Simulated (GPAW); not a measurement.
# How much light does one layer of SnS₂ absorb?

A sheet of SnS₂, a = 3.784 Å in the plane. Its cell was built from a single layer of GeS₂, with all Ge replaced by Sn. The run used PBE in GPAW, in the random-phase approximation with local fields, on a mesh of 15 × 15 × 1 k-points, with Lorentzian lines of 0.30 eV full width, widened afterwards by a Gaussian of 0.33 eV to dampen the ripples of the k-mesh. The curve is for a free sheet in a vacuum, with light falling on it at a right angle.

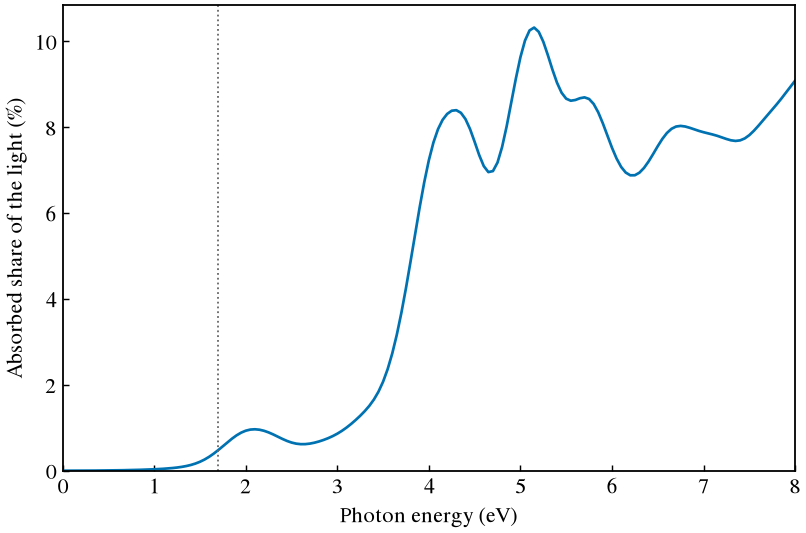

The dotted line marks the smallest vertical gap on the mesh, 1.70 eV. In the range drawn absorption is strongest at 5.2 eV, where the sheet takes up 10.3 % of the light. At 3 eV it absorbs 0.9 %.

Small bumps, above all near the onset, can be left over from the k-mesh. The attraction between electron and hole, which binds excitons especially strongly in sheets, is left out. The smallest gap of all, 1.43 eV on the mesh, is indirect; the weak absorption that sets in there needs phonons and is missing here. PBE as a rule gives too small a gap, which the missing attraction, strong in sheets, offsets in part. Spin–orbit coupling, sizeable for Sn, isn't included. Whether the sheet is stable in this form isn't tested.

Unless a measurement is named, the values are calculated.

Wall times in the study that this comes from, which may hold more runs than are used here (GPAW, PBE, SnS2, 3 atoms, cutoff 500 eV), all on 1 thread of Arm Neoverse V2, shared host:

| run | k-mesh | local-field cutoff | wall time |
| --- | --- | --- | --- |
| SCF | 6×6×1 | – | 20 s |
| states at fixed density | 15×15×1 | – | 13 min |
| dielectric function | 15×15×1 | 60 eV | 77 s |

Each time is that of one step. Some steps read the files of earlier runs, which need not all be listed here.
